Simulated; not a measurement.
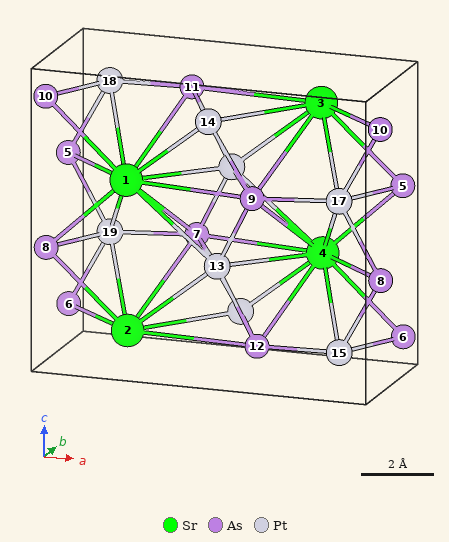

**Figure 1.** The structure (ball-and-stick view of the cell of the calculation, seen slightly off an axis; atoms are numbered from 1 in the order of the input).

## Band-structure calculation of SrPt2As2 (part 1 of 2)

The run: band-structure calculation of SrPt2As2 (P2₁/c, 20 atoms in the cell). Method and program: DFT r2SCAN, scalar-relativistic, plane waves, PAW, no spin polarisation.

The structure derives from a Materials Project entry. Figures and captions count atoms from 1; the log counts them from 0 in places.

**Input file**
```yaml
crystal:
  lattice:
    - [9.935722265, 0.0, 0.0140444352]
    - [0.0, 4.5600945045, 0.0]
    - [-0.1100179528, 0.0, 8.8330838156]
  atoms:
    - { symbol: Sr, position: [0.2469059915, 0.2368730181, 0.6274466639] }
    - { symbol: Sr, position: [0.2469059915, 0.2631269819, 0.1274466639] }
    - { symbol: Sr, position: [0.7530940085, 0.7368730181, 0.8725533361] }
    - { symbol: Sr, position: [0.7530940085, 0.7631269819, 0.3725533361] }
    - { symbol: As, position: [-0.0048837576, 0.7460259881, 0.6234838941] }
    - { symbol: As, position: [-0.0048837576, 0.7539740119, 0.1234838941] }
    - { symbol: As, position: [0.3714818175, 0.7972452208, 0.3872329191] }
    - { symbol: As, position: [1.0048837576, 0.2539740119, 0.3765161059] }
    - { symbol: As, position: [0.6285181825, 0.2027547792, 0.6127670809] }
    - { symbol: As, position: [1.0048837576, 0.2460259881, 0.8765161059] }
    - { symbol: As, position: [0.3714818175, 0.7027547792, 0.8872329191] }
    - { symbol: As, position: [0.6285181825, 0.2972452208, 0.1127670809] }
    - { symbol: Pt, position: [0.5035040777, 0.3350851625, 0.3581046115] }
    - { symbol: Pt, position: [0.5035040777, 0.1649148375, 0.8581046115] }
    - { symbol: Pt, position: [0.8813261763, 0.2517988852, 0.1255906427] }
    - { symbol: Pt, position: [0.4964959223, 0.6649148375, 0.6418953885] }
    - { symbol: Pt, position: [0.8813261763, 0.2482011148, 0.6255906427] }
    - { symbol: Pt, position: [0.1186738237, 0.7482011148, 0.8744093573] }
    - { symbol: Pt, position: [0.1186738237, 0.7517988852, 0.3744093573] }
    - { symbol: Pt, position: [0.4964959223, 0.8350851625, 0.1418953885] }
basis:
  ecutwfc: 500
  ecutrho_ratio: 4
kpoints:
  mp_grid: { grid: [4, 8, 4] }
  band_path:
    path:
      - [0.0, 0.0, 0.0]
      - [0.0, 0.5, 0.0]
      - [0.0, 0.5, 0.5]
      - [0.0, 0.0, 0.5]
      - [0.0, 0.0, 0.0]
      - [-0.5, 0.0, 0.5]
      - [-0.5, 0.5, 0.5]
      - [0.0, 0.5, 0.0]
      - [-0.5, 0.5, 0.0]
      - [-0.5, 0.0, 0.0]
      - [0.0, 0.0, 0.0]
    npoints: 10
hamiltonian:
  xc: r2scan
scf:
  occupations: { method: gaussian, width: 0.05 }
  n_extra_bands: 78
output:
  forces: true
  stress: true
  eigenvalues: true
  populations: true
  dos: { projected: true, de: 0.02, nscf_kmesh: { grid: [6, 12, 6] } }
  bader: false
```

Machine: 8 threads of Intel Xeon (Granite Rapids), 32 GiB of memory available, shared host.

Launch command:
```bash
dft run input.yaml --threads 8 --pin off --max-ram 22528MiB --backend cpu --events-out ev --progress --plain --runs-dir out
```

**Log**
```
scf.n_extra_bands = 78 over 152 filled bands (N_el = 304.0): the run solves 230 bands
Engine: dft, x86_64-unknown-linux-gnu
Pseudopotentials: kind: paw
Pseudopotential: Sr, paw, valence charge 10, recommended cutoff 500 eV (meta_gga), Sr.paw
Pseudopotential: As, paw, valence charge 15, recommended cutoff 500 eV (meta_gga), As.paw
Pseudopotential: Pt, paw, valence charge 18, recommended cutoff 500 eV (meta_gga), Pt.paw
Functional definition: r2SCAN
  parameter k0 = 0.174
  parameter k1 = 0.065
  parameter a1 = 4.9479
  exchange = r2scan_x(k0 = k0, k1 = k1, a1 = a1)
  correlation = r2scan_c
Crystal: 20 atoms, lattice volume = 400.215 Å³
Basis set: ecut = 500 eV, 10149 PW (Γ), exchange–correlation on 300×144×288 points (64 copies of the dense FFT grid, shifted against one another)
Bands: 230, of which v1, the nominal top of the filled ones, is band 152 counted from 1 (151 counted from 0)
Symmetry: 4 space group operations
Space group: P21/c (ITA 14), of the structure as read, at distance tolerance 7.4e-5 Å
k-points: 50 of 128
Non-local potential: Sr, projectors of the file, l = 0: 3, l = 1: 2, l = 2: 2
Non-local potential: As, projectors of the file, l = 0: 2, l = 1: 2, l = 2: 3, l = 3: 1
Non-local potential: Pt, projectors of the file, l = 0: 3, l = 1: 2, l = 2: 2, l = 3: 1
PAW form: soft (Blöchl's): semilocal exchange-correlation on the pseudo side does not see the compensation charge
PAW frozen core: Sr, regenerated for the run's functional (the file was generated under x = pbe(κ = 0.804, μ = 0.2195149727645171), c = pbe(β = 0.06672455060314922))
PAW frozen core: As, regenerated for the run's functional (the file was generated under x = pbe(κ = 0.804, μ = 0.2195149727645171), c = pbe(β = 0.06672455060314922))
PAW frozen core: Pt, regenerated for the run's functional (the file was generated under x = pbe(κ = 0.804, μ = 0.2195149727645171), c = pbe(β = 0.06672455060314922))
PAW one-centre angular grid: Sr, 302 points (default); XC on 160 Gauss nodes
PAW one-centre angular grid: As, 590 points (default); XC on 160 Gauss nodes
PAW one-centre angular grid: Pt, 590 points (default); XC on 160 Gauss nodes
Initial density: superposition of atomic densities (neutral atoms: chi_scale 0, normalization atom), corrected by the library's trained network
Initial wavefunctions: pseudopotential atomic-orbital guess
Functional: x = r2scan, c = r2scan; τ floored in thin density (d = 2e-4 eV/Å³)
SCF iter   1: F=—  HF=-153448.305392 eV  |F-HF|=—  |Δ(HF+E_count)|=         —  Δρ=1.15e-2  dr2=8.04e-1  dr2_τ=1.92e-1  ethr=1.77e-3  ⟨swp⟩=6.0  Hψ=48655  notcnv=0  defer=2021
preconditioner: auto → Kerker (q_TF=auto, 2.606 Å⁻¹)  [metal: Δε(μ)=0.002 eV  Ē_g=14.630 eV  σ=0.050 eV  W_gap=0.03  n_scr=112 (ndim 8)  ℏωp=22.9 eV  f_vac=0.001  D(μ)=11.49/eV (n_scr^D=78)]
SCF iter   2: F=—  HF=-153448.494515 eV  |F-HF|=—  |Δ(HF+E_count)|=   1.89e-1  Δρ=4.11e-3  dr2=9.96e-2  dr2_τ=2.32e-2  ethr=2.64e-4  ⟨swp⟩=2.1  Hψ=15059  notcnv=0  defer=3583
SCF iter   3: F=—  HF=-153448.496441 eV  |F-HF|=—  |Δ(HF+E_count)|=   1.93e-3  Δρ=2.18e-3  dr2=3.30e-2  dr2_τ=5.08e-4  ethr=3.28e-5  ⟨swp⟩=2.0  Hψ=10207  notcnv=0  defer=3583
SCF iter   4: F=—  HF=-153448.491856 eV  |F-HF|=—  |Δ(HF+E_count)|=   4.58e-3  Δρ=5.77e-4  dr2=3.05e-3  dr2_τ=6.39e-5  ethr=1.08e-5  ⟨swp⟩=2.0  Hψ=11680  notcnv=0  defer=3583
SCF iter   5: F=—  HF=-153448.491473 eV  |F-HF|=—  |Δ(HF+E_count)|=   3.83e-4  Δρ=2.41e-4  dr2=3.65e-4  dr2_τ=2.53e-5  ethr=1.00e-6  ⟨swp⟩=2.0  Hψ=13050  notcnv=0  defer=3583
SCF iter   6: F=—  HF=-153448.491350 eV  |F-HF|=—  |Δ(HF+E_count)|=   1.23e-4  Δρ=1.05e-4  dr2=4.57e-5  dr2_τ=2.19e-6  ethr=1.20e-7  ⟨swp⟩=2.0  Hψ=13920  notcnv=0  defer=3583
SCF iter   7: F=—  HF=-153448.491263 eV  |F-HF|=—  |Δ(HF+E_count)|=   8.74e-5  Δρ=4.25e-5  dr2=1.10e-5  dr2_τ=4.43e-7  ethr=1.50e-8  ⟨swp⟩=2.0  Hψ=14436  notcnv=0  defer=3583
SCF iter   8: F=—  HF=-153448.491265 eV  |F-HF|=—  |Δ(HF+E_count)|=   2.05e-6  Δρ=1.12e-5  dr2=1.05e-6  dr2_τ=7.77e-8  ethr=3.60e-9  ⟨swp⟩=2.0  Hψ=11792  notcnv=0  defer=3583
SCF iter   9: F=—  HF=-153448.491265 eV  |F-HF|=—  |Δ(HF+E_count)|=   5.59e-9  Δρ=2.83e-6  dr2=2.34e-7  dr2_τ=2.47e-9  ethr=3.44e-10  ⟨swp⟩=2.0  Hψ=13917  notcnv=0  defer=3583
SCF iter  10: F=-153448.491265 eV  HF=-153448.491265 eV  |F-HF|=2.39e-8  |Δ(HF+E_count)|=   3.33e-8  Δρ=1.78e-6  dr2=4.01e-8  dr2_τ=6.63e-10  ethr=3.29e-11  ⟨swp⟩=11.8  Hψ=64609  notcnv=0
SCF 1 converged in 10 iterations: F = -153448.491265 eV  dr2 = 4.01e-8
  greatest PAW one-centre occupation: 1.000 electrons in one spin orbital (limit 2), on the Pt atom at site 18 (counted from 0), in its partial waves of l = 0
```

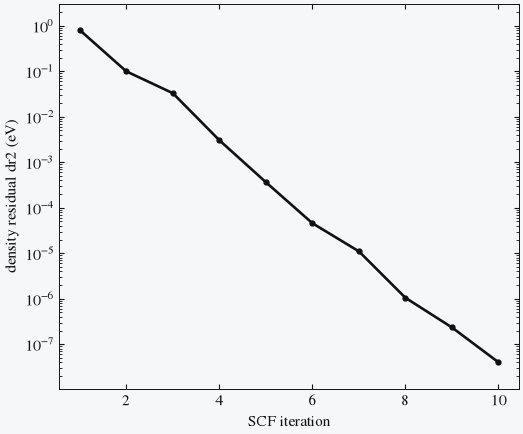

**Figure 2.** Convergence of the self-consistent field: density residual dr2 against the SCF iteration. The residual falls at every step.

```
NSCF: frozen V_eff on 101 k-points
NSCF: frozen V_eff on 140 k-points
SCF converged after 10 iterations
Free energy (F): -153448.491265 eV
Harris-Foulkes:  -153448.491265 eV  (|F-HF|=2.39e-8)
Internal energy: -153448.479422 eV  (E = F + TS)
E sigma→0 (E₀):  -153448.485344 eV
Entropy (-TS):   -0.011843 eV (-0.592 meV/atom)
Fermi energy:    14.587218 eV
--- Per-component energies (eV) ---
  E_band       = -4063.621172
  E_kinetic    = 6930.032553
  E_local      = -33699.913587  (includes V_loc(G=0)·N_el)
  E_nonlocal   = -2935.973978
  E_hartree    = 15153.070519
  E_xc         = -3259.605270
  E_vxc        = -4107.561904  (∫ρ·V_xc dr)
  E_paw        = -101493.886938  (= ΣΔE_a)
  E_vpaw       = -806.574631  (= ΣTr[D̂ρ^β])
  E_aug_tail   = 0.001156  (compensation charges beyond the density's cutoff)
  E_vtau       = 250.224396  (kinetic-family band-sum trace: ∫τ·v_τ [+ j·A + Jᵃ·Aᵃ] dr)
  E_ewald      = -34128.108512
  E_core_change = -14.095364  (= ΣΔE_core)
  E_smearing   = -0.011843  (= −TS)
  E_closure    = 0.000000  (closes the sum)
  Σ components = -153448.491265   (vs F -153448.491265, Δ=0.00e0)
--- Forces (eV/Å), atoms counted from 1 ---
  atom   1  Sr    -0.00092015    -0.00083238    -0.00053883
  atom   2  Sr    -0.00092015     0.00083238    -0.00053883
  atom   3  Sr     0.00092015    -0.00083238     0.00053883
  atom   4  Sr     0.00092015     0.00083238     0.00053883
  atom   5  As     0.00939099    -0.00158267    -0.00126600
  atom   6  As     0.00939099     0.00158267    -0.00126600
  atom   7  As    -0.00726574     0.00115576    -0.00309725
  atom   8  As    -0.00939099     0.00158267     0.00126600
  atom   9  As     0.00726574    -0.00115576     0.00309725
  atom  10  As    -0.00939099    -0.00158267     0.00126600
  atom  11  As    -0.00726574    -0.00115576    -0.00309725
  atom  12  As     0.00726574     0.00115576     0.00309725
  atom  13  Pt    -0.00684817     0.00047170    -0.00364116
  atom  14  Pt    -0.00684817    -0.00047170    -0.00364116
  atom  15  Pt     0.00732500     0.00079541     0.00041742
  atom  16  Pt     0.00684817    -0.00047170     0.00364116
  atom  17  Pt     0.00732500    -0.00079541     0.00041742
  atom  18  Pt    -0.00732500    -0.00079541    -0.00041742
  atom  19  Pt    -0.00732500     0.00079541    -0.00041742
  atom  20  Pt     0.00684817     0.00047170     0.00364116
  max |Σ_I F_I| component: 1.73e-18 eV/Å
--- Stress (GPa, compression-positive) ---
        0.115417      -0.000000       0.002295
       -0.000000       0.052589      -0.000000
        0.002296      -0.000000       0.110115
  P = ⅓ Tr σ = 0.0927 GPa (0.927 kbar)
--- Band table (eV; the first three rows and the last of 50) ---
  k-point 0: bands = ["-86.1903", "-86.1903", "-86.1902", "-86.1902", "-85.9237", "-85.9208", "-85.9192", "-85.9162", "-39.8625", "-39.8624", "-39.8614", "-39.8613", "-39.8292", "-39.8288", "-39.8280", "-39.8268", "-39.8153", "-39.8149", "-39.8135", "-39.8131", "-39.7571", "-39.7546", "-39.7044", "-39.6907", "-39.5803", "-39.5738", "-39.5737", "-39.5684", "-39.4259", "-39.4210", "-39.4032", "-39.3990", "-22.3117", "-22.3116", "-22.3116", "-22.3111", "-22.3084", "-22.3083", "-22.3082", "-22.3077",
      "-22.3067", "-22.3062", "-22.3021", "-22.3015", "-22.3001", "-22.2992", "-22.2991", "-22.2984", "-22.2984", "-22.2979", "-22.2979", "-22.2975", "-22.2973", "-22.2917", "-22.2915", "-22.2913", "-22.2912", "-22.2908", "-22.2885", "-22.2733", "-22.2507", "-22.2488", "-22.2479", "-22.2458", "-22.2417", "-22.2412", "-22.2411", "-22.2364", "-22.2236", "-22.2184", "-22.2176", "-22.2122", "-21.8134", "-21.8123", "-21.8082", "-21.8080", "-3.4102", "-3.3939", "-3.3926", "-3.3198",
      "-3.3188", "-3.3188", "-3.2567", "-3.2545", "-3.2468", "-3.2449", "-3.2275", "-3.2269", "0.6979", "1.7167", "2.0952", "2.1642", "2.4714", "2.5115", "2.5484", "3.6839", "7.8817", "8.0873", "8.1970", "8.3133", "8.3174", "8.4856", "8.7011", "8.8608", "8.9206", "8.9872", "9.0194", "9.0969", "9.1368", "9.2089", "9.3439", "9.3513", "9.6489", "9.8320", "9.8545", "10.1451", "10.1577", "10.3707", "10.4347", "10.5215",
      "10.6185", "10.6660", "10.9122", "10.9218", "10.9240", "10.9453", "11.1327", "11.1435", "11.1976", "11.2034", "11.2168", "11.2531", "11.5099", "11.5226", "11.5294", "11.9584", "12.1412", "12.5113", "12.5664", "12.7988", "12.9807", "13.0870", "13.0880", "13.2964", "13.4371", "13.5244", "13.7147", "13.8563", "14.4514", "14.6556", "14.6742", "15.1501", "15.3016", "15.4578", "15.5769", "15.6354", "16.0498", "16.2185", "16.2469", "16.5914",
      "16.8224", "16.9775", "17.0601", "17.1989", "17.3800", "17.9524", "18.0016", "18.0280", "18.3326", "19.0911", "19.1275", "19.1466", "19.3348", "19.3580", "19.6191", "19.6750", "19.7705", "19.8092", "19.8541", "19.8617", "19.9788", "20.0545", "20.3852", "20.4369", "20.5603", "21.0024", "21.2486", "21.2588", "21.2623", "21.6578", "21.8266", "21.8588", "22.0860", "22.1434", "22.2112", "22.6882", "23.0703", "23.0724", "23.2808", "23.3980",
      "23.7788", "23.8496", "23.8541", "24.0206", "24.5375", "24.5930", "25.2051", "25.6344", "25.7989", "25.8194", "26.1398", "26.2133", "26.2155", "26.2291", "26.3505", "26.3737", "26.3978", "27.0393", "27.1564", "27.2827", "27.2889", "27.4292", "27.6045", "27.6411", "27.7327", "27.7998", "28.4067", "28.4352", "28.4834", "28.7492"]
```

Timing: the r2SCAN single point behind this (20 atoms in its input) needed 3 min of wall time on 8 threads of Intel Xeon 6975P-C (Granite Rapids). The machine was shared with other jobs. The program was a development build.
